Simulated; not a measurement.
**C: 5 runs along one coordinate**

System: C (10 atoms in the cell).
Method: DFT PBE, scalar-relativistic, plane waves, PAW, PAW set soft_1, no spin polarisation.

The 5 runs differ only in the geometry, by a strain of the cell at fixed fractional positions. Against run 3, the strain is εyy = η. The structure derives from an entry of the Crystallography Open Database.

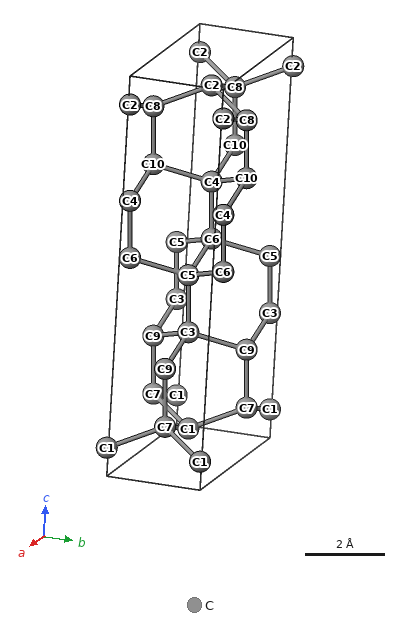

Figure 1. The structure of run 3 (ball-and-stick view of the cell 2 times as large as that of the calculation, set on its symmetry axes, seen slightly off an axis; atoms are numbered from 1 in the order of the input).

### Input of run 3
```yaml
crystal:
  lattice:
    - [1.3038769885, 0.7273369375, 10.3670139469]
    - [-1.3038769885, 0.7273369375, 10.3670139469]
    - [0.0, -1.454673875, 10.3670139469]
  atoms:
    - { symbol: C, position: [0.0248257, 0.0248257, 0.0248257] }
    - { symbol: C, position: [0.9751743, 0.9751743, 0.9751743] }
    - { symbol: C, position: [0.108681065, 0.108681065, 0.108681065] }
    - { symbol: C, position: [0.891318935, 0.891318935, 0.891318935] }
    - { symbol: C, position: [0.1583663742, 0.1583663742, 0.1583663742] }
    - { symbol: C, position: [0.8416336258, 0.8416336258, 0.8416336258] }
    - { symbol: C, position: [0.3748589682, 0.3748589682, 0.3748589682] }
    - { symbol: C, position: [0.6251410318, 0.6251410318, 0.6251410318] }
    - { symbol: C, position: [0.4253192967, 0.4253192967, 0.4253192967] }
    - { symbol: C, position: [0.5746807033, 0.5746807033, 0.5746807033] }
basis:
  ecutwfc: 520.0
kpoints:
  mp_grid: { grid: [12, 12, 12] }
hamiltonian:
  xc: pbe
  pseudopotentials: { kind: paw, paw: { folder: soft_1 } }
scf:
  occupations: { method: gaussian, width: 0.05 }
output:
  forces: true
  stress: true
  eigenvalues: true
```

Command:
```bash
dft run input.yaml --threads 2 --pin off --max-ram 4096MiB --backend cpu --events-out ev --progress --plain --runs-dir out
```

Run 2 differs from it as follows:
```diff
-    - [1.3038769885, 0.7273369375, 10.3670139469]
-    - [-1.3038769885, 0.7273369375, 10.3670139469]
-    - [0.0, -1.454673875, 10.3670139469]
+    - [1.3038769885, 0.7018801447, 10.3670139469]
+    - [-1.3038769885, 0.7018801447, 10.3670139469]
+    - [0.0, -1.4037602894, 10.3670139469]
```

### Results, with one run withheld

| run | strain parameter η (%) | free energy per atom, from the lowest run given (meV) | pressure (GPa) | gap on the mesh (eV) |
| --- | --- | --- | --- | --- |
| 1 | −7.0000 | 107.70 | 21.64 | 2.59 |
| 2 | −3.5000 | ? | ? | ? |
| 3 | 0.0000 | 0.00 | −13.48 | 3.57 |
| 4 | 3.5000 | 26.70 | −25.58 | 3.99 |
| 5 | 7.0000 | 92.91 | −34.95 | 3.35 |

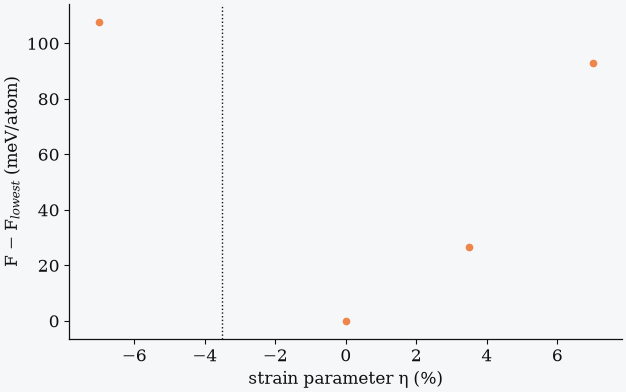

Figure 2. Free energy per atom of the runs given; the dotted line marks run 2.

Fit the runs given and predict run 2.

A quadratic polynomial in the coordinate, fitted to the 4 runs given, misses them by at most 3.10 meV per atom. With x = η − 0.8750, it reads F = 3.0314 + 2.5674 x + 2.0076 x² (meV per atom). At run 2 it gives 30.23 meV per atom, and the run itself gives 22.91. The fit has its minimum at η = 0.2356 %. So low a polynomial doesn't follow these energies more closely. The gap on the mesh lies between 2.59 eV (run 1) and 3.99 eV (run 4); run 2 has 3.10 eV. These are gaps of this functional on this mesh, which can miss the band edges; they aren't the measured gap.

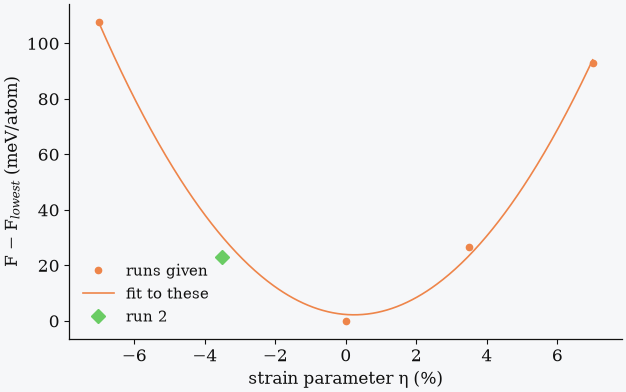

Figure 3. The fit and the withheld run.

### Output, shortened to warnings, some set-up lines, iterations and results (run 2)
```
Basis set: ecut = 520 eV, 1553 PW (Γ), FFT grids on a1−a3, a2−a3, a3, exchange–correlation on 40×40×160 points (8 copies of the dense FFT grid, shifted against one another)
Symmetry: 4 space group operations
k-points: 476 of 1728
Initial density: superposition of atomic densities (chi_scale 0.1, normalization cell)
[...]
SCF iter   1: F=—  HF=-2510.342756 eV  |F-HF|=—  |Δ(HF+E_count)|=         —  Δρ=1.38e-1  dr2=7.73e0  ethr=3.10e-3  ⟨swp⟩=6.2  Hψ=66347  notcnv=0  defer=101
SCF iter   2: F=—  HF=-2507.863767 eV  |F-HF|=—  |Δ(HF+E_count)|=    2.48e0  Δρ=5.75e-2  dr2=1.22e0  ethr=3.10e-3  ⟨swp⟩=2.8  Hψ=32712  notcnv=0  defer=1698
SCF iter   3: F=—  HF=-2507.552032 eV  |F-HF|=—  |Δ(HF+E_count)|=   3.12e-1  Δρ=5.08e-3  dr2=5.13e-3  ethr=3.04e-3  ⟨swp⟩=3.0  Hψ=25092  notcnv=0  defer=1698
SCF iter   4: F=—  HF=-2507.554738 eV  |F-HF|=—  |Δ(HF+E_count)|=   2.71e-3  Δρ=5.20e-4  dr2=3.10e-4  ethr=1.28e-5  ⟨swp⟩=2.7  Hψ=22693  notcnv=0  defer=1222
SCF iter   5: F=—  HF=-2507.554668 eV  |F-HF|=—  |Δ(HF+E_count)|=   7.03e-5  Δρ=1.69e-4  dr2=9.67e-6  ethr=7.74e-7  ⟨swp⟩=2.0  Hψ=19131  notcnv=0  defer=1222
SCF iter   6: F=—  HF=-2507.554652 eV  |F-HF|=—  |Δ(HF+E_count)|=   1.60e-5  Δρ=4.45e-5  dr2=3.25e-7  ethr=2.42e-8  ⟨swp⟩=2.1  Hψ=21847  notcnv=0  defer=1222
SCF iter   7: F=-2507.554653 eV  HF=-2507.554653 eV  |F-HF|=6.21e-9  |Δ(HF+E_count)|=   6.74e-7  Δρ=6.89e-6  dr2=2.23e-8  ethr=2.50e-10  ⟨swp⟩=10.9  Hψ=68536  notcnv=0
SCF 1 converged in 7 iterations: F = -2507.554653 eV  dr2 = 2.23e-8
SCF converged after 7 iterations
Free energy (F): -2507.554653 eV
Harris-Foulkes:  -2507.554653 eV  (|F-HF|=6.21e-9)
Internal energy: -2507.554653 eV  (E = F + TS)
E sigma→0 (E₀):  -2507.554653 eV
Fermi energy:    15.061123 eV
--- Per-component energies (eV) ---
  E_band       = 173.056294
  E_kinetic    = 897.759463
  E_local      = -556.747893  (includes V_loc(G=0)·N_el)
  E_nonlocal   = 229.649793
  E_hartree    = 134.009033
  E_xc         = -476.790396
  E_vxc        = -588.827466  (∫ρ·V_xc dr)
  E_paw        = -999.570003  (= ΣΔE_a)
  E_vpaw       = -76.795145  (= ΣTr[D̂ρ^β])
  E_aug_tail   = 0.000017  (compensation charges beyond the density's cutoff)
  E_ewald      = -1735.864667
  E_smearing   = -0.000000  (= −TS)
  E_closure    = 0.000000  (closes the sum)
  Σ components = -2507.554653   (vs F -2507.554653, Δ=0.00e0)
--- Forces (eV/Å), atoms counted from 1 ---
  atom   1  C      0.00000000    -0.27500463    -0.06376411
  atom   2  C     -0.00000000     0.27500463     0.06376411
  atom   3  C      0.00000000    -0.27179178     0.06325587
  atom   4  C     -0.00000000     0.27179178    -0.06325587
  atom   5  C     -0.00000000     0.29850438    -0.06188402
  atom   6  C      0.00000000    -0.29850438     0.06188402
  atom   7  C      0.00000000     0.34202559     0.05274549
  atom   8  C     -0.00000000    -0.34202559    -0.05274549
  atom   9  C     -0.00000000     0.34292728    -0.05325557
  atom  10  C      0.00000000    -0.34292728     0.05325557
  max |Σ_I F_I| component: 5.55e-17 eV/Å
--- Stress (GPa, compression-positive) ---
      -34.057384      -0.000000      -0.000000
       -0.000000      40.038505      -0.881806
       -0.000000      -0.881809      -0.031003
  P = ⅓ Tr σ = 1.9834 GPa (19.834 kbar)
```

Cost: 5 timed runs behind this (PBE single point; inputs of 10 atoms) took 24 to 62 s of wall time each (median 57 s), on 2 threads of Arm Neoverse N1. The hosts were shared with other jobs. The program was a development build.
